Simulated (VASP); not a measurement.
# Which phase of SnO2 is lowest?, part 2 of 2

Which of 3 structures of SnO2 is lowest in energy, and does the functional change the order? Phases are named by their space groups. Left out of the table: Pnnm, which relaxed into a phase listed. The structure below is that of the Pa-3 phase.

VASP 6.6.1, plane waves and PAW; the level of theory is named at each step.

So far. Step 3 (Energy at another level, r2SCAN): The run ends at a pressure of 4.51 GPa, with forces up to 0.038 eV/Å.

## Step 4: Energy at another level, r2SCAN+rVV10 (continued)

Level of this step: r2SCAN with rVV10; plane waves and PAW (Sn_d, O) (VASP).

From OUTCAR (step 4):

```text
  LATTYP: Found a simple cubic cell.
 ALAT       =     5.0758711263

 Subroutine GETGRP returns: Found 24 space group operations
 (whereof  6 operations were pure point group operations)

The static configuration has the point symmetry S_6 .
 The point group associated with its full space group is T_h .

 Found     11 irreducible k-points:

   dimension x,y,z NGX =    40 NGY =   40 NGZ =   40
   dimension x,y,z NGXF=    80 NGYF=   80 NGZF=   80

   ENCUT  =  520.0 eV  38.22 Ry    6.18 a.u.   9.44  9.44  9.44*2*pi/ulx,y,z

   NELECT =     104.0000    total number of electrons

 E-fermi :   7.1179

 k-point     1 :       0.0000    0.0000    0.0000
  band No.  band energies     occupation
    ...
     48       6.3050      2.00000
     49       6.6792      2.00000
     50       6.8652      2.00000
     51       6.8652      2.00000
     52       6.8652      2.00000
     53       8.7347      0.00000
     54      14.0895      0.00000
     55      14.0895      0.00000
     56      14.0895      0.00000
     57      15.5850      0.00000
    ...

 k-point     2 :       0.2000    0.0000    0.0000
  band No.  band energies     occupation
    ...
     48       6.2129      2.00000
     49       6.5139      2.00000
     50       6.7987      2.00000
     51       6.8046      2.00000
     52       6.8953      2.00000
     53       9.6525      0.00000
     54      13.4919      0.00000
     55      13.5615      0.00000
     56      13.8616      0.00000
     57      15.7236      0.00000
    ...

  Total        2.4551403      2.4551403      2.4551403     -0.0000000      0.0000000      0.0000000
  in kB       30.0784285     30.0784285     30.0784285     -0.0000000      0.0000000      0.0000000
  external PRESSURE =      30.0784285 kB  Pullay stress =       0.0000000 kB

 POSITION                                       TOTAL-FORCE (eV/Angst)
 -----------------------------------------------------------------------------------
      0.00000      2.53794      2.53794         0.000000      0.000000      0.000000
      2.53794      2.53794      0.00000         0.000000      0.000000      0.000000
      2.53794      0.00000      2.53794         0.000000      0.000000      0.000000
      0.00000      0.00000      0.00000         0.000000      0.000000      0.000000
      1.72205      0.81589      4.25999         0.025036     -0.025036      0.025036
      0.81589      4.25999      1.72205        -0.025036      0.025036      0.025036
      4.25999      1.72205      0.81589         0.025036      0.025036     -0.025036
      3.35382      3.35382      3.35382        -0.025036     -0.025036     -0.025036
      1.72205      1.72205      1.72205         0.025036      0.025036      0.025036
      0.81589      3.35382      4.25999        -0.025036     -0.025036      0.025036
      4.25999      0.81589      3.35382         0.025036     -0.025036     -0.025036
      3.35382      4.25999      0.81589        -0.025036      0.025036     -0.025036
 -----------------------------------------------------------------------------------
    total drift:                               -0.000000      0.000000     -0.000000

  FREE ENERGIE OF THE ION-ELECTRON SYSTEM (eV)
  ---------------------------------------------------
  free  energy   TOTEN  =     -1755.5879327376 eV

  energy  without entropy=    -1755.5879327376  energy(sigma->0) =    -1755.58793274

 total charge
# of ion       s       p       d       tot
------------------------------------------
    1        0.845   1.089  10.357  12.291
    2        0.845   1.089  10.357  12.291
    3        0.845   1.089  10.357  12.291
    4        0.845   1.089  10.357  12.291
    5        1.568   3.540   0.000   5.108
    6        1.568   3.540   0.000   5.108
    7        1.568   3.540   0.000   5.108
    8        1.568   3.540   0.000   5.108
    9        1.568   3.540   0.000   5.108
   10        1.568   3.540   0.000   5.108
   11        1.568   3.540   0.000   5.108
   12        1.568   3.540   0.000   5.108
--------------------------------------------------
tot         15.926  32.675  41.428  90.029

[... 2 parts as in an earlier step ...]

[... 7 further parts left out ...]
```

Read from the output:

| Property | Result |
| --- | --- |
| energy(sigma→0) of the program | -1755.5879 eV |
| stress, compression positive | xx, yy, zz 3.01, 3.01, 3.01 GPa |

The run ends at a pressure of 3.01 GPa, with forces up to 0.043 eV/Å.

## Step 5: All members

Hybrid runs start from orbitals of a short LDA run, not shown.

Runs beyond LDA use the data sets made with LDA; this shifts their levels slightly, and their total energies have another zero.

The other members went through these steps as far as the tables show, with one cutoff; 21 runs are not shown, of which 1 ended short or failed. The session took 4.1 core hours (wall time by ranks) on a shared machine.

Gaps are left out of the table: they were read on meshes alone, which can miss band edges, and a phase here has under a picked 1.5 eV.

Energies from the P4_2/mnm phase; other levels are single points on the cells relaxed at LDA.

| phase | atoms | space group at the start | space group relaxed | volume (Å³/f.u.) | energy, LDA (meV/f.u.) | energy, r2SCAN (meV/f.u.) | energy, r2SCAN+rVV10 (meV/f.u.) |
| --- | --- | --- | --- | --- | --- | --- | --- |
| P4_2/mnm | 6 | 136 | 136 | 35.7 | 0.0 | 0.0 | 0.0 |
| Pbcn | 12 | 60 | 60 | 35.0 | 36.5 | 52.7 | 43.0 |
| Pa-3 | 12 | 205 | 205 | 32.7 | 210.3 | 293.8 | 249.5 |

| phase | ε∞ (mean) | static ε (mean) | lowest optical mode (cm⁻¹) |
| --- | --- | --- | --- |
| P4_2/mnm |  |  |  |
| Pbcn | 4.58 | 12.34 | 139.04 |
| Pa-3 |  |  |  |

A blank entry does not apply, was not run or did not finish.

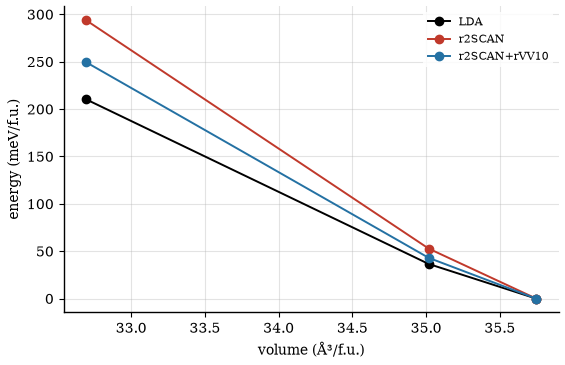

Energy against volume, a point for each phase.

## Step 6: What came out

```yaml
lowest_at_lda: P4_2/mnm, 36.5 meV/f.u. under Pbcn
lowest_at_r2scan: P4_2/mnm, 52.7 meV/f.u. under Pbcn
lowest_at_r2scan_rvv10: P4_2/mnm, 43.0 meV/f.u. under Pbcn
```

In words: The single points sit under pressure or tension of up to 4.5 GPa in size, which can shift small margins between phases of unlike volume. All levels put the same phase lowest. Meshes were set by a spacing in reciprocal space, rounded up for each cell and run, and were not tested; margins of about 10 meV per atom that involve metallic or gapless phases need denser ones. Dielectric columns are linear response at the first level, on meshes of their own. Only the first level is at its own zero pressure; the others are single points under whatever pressure they find in these cells, which can shift small differences. Vibrations, surfaces and strain are left out.

Measured cost of this study's runs, whether or not they are used above (VASP, SnO2, cutoff 520 eV), all on 4 MPI ranks of Intel Xeon 6975P-C (Granite Rapids), shared host:

| run | level | atoms | k-mesh | runs | wall time |
| --- | --- | --- | --- | --- | --- |
| cell relaxation | LDA | 6 | 5×5×7 to 5×5×8 | 3 | 9.6 s to 2.1 min each |
| SCF | r2SCAN | 6 | 5×5×8 | 2 | 38 to 41 s each |
| SCF | r2SCAN+rVV10 | 6 | 5×5×8 | 2 | 61 to 67 s each |
| SCF | LDA | 6 | 3×3×4 | 2 | 3.2 to 3.6 s each |
| SCF | HSE06 | 6 | 3×3×4 | 2 | 1.9 to 2.3 min each |
| cell relaxation | LDA | 12 | 5×4×5 to 5×5×5 | 4 | 18 s to 4.4 min each |
| SCF | r2SCAN | 12 | 5×4×5 to 5×5×5 | 2 | 57 to 87 s each |
| SCF | r2SCAN+rVV10 | 12 | 5×4×5 to 5×5×5 | 2 | 1.9 to 2.1 min each |
| SCF | LDA | 12 | 3×3×3 | 2 | 4.2 to 6.6 s each |
| SCF (ended with an error) | HSE06 | 12 | 3×3×3 | 1 | 4.8 s |
| DFPT phonons and dielectric response | LDA | 12 | 7×6×7 | 1 | 33 min |
| SCF | HSE06 | 12 | 3×3×3 | 1 | 3.8 min |

[Lines on the potential files, build, host, timing and source positions are cut from VASP's logs without a mark.]

[Logs are printed without paths, hosts, clocks, repeated set-up lines and the standing remarks that a program may print on its own settings, such as how far it seeks lower states.]

[Hosts, paths, dates, database ids (printed as entryN), source tags and the programs' standing remarks are cut or masked in the printed files.]

[In band tables of VASP the shares of atoms and orbitals are scaled to a sum of 1 inside the atoms' spheres.]
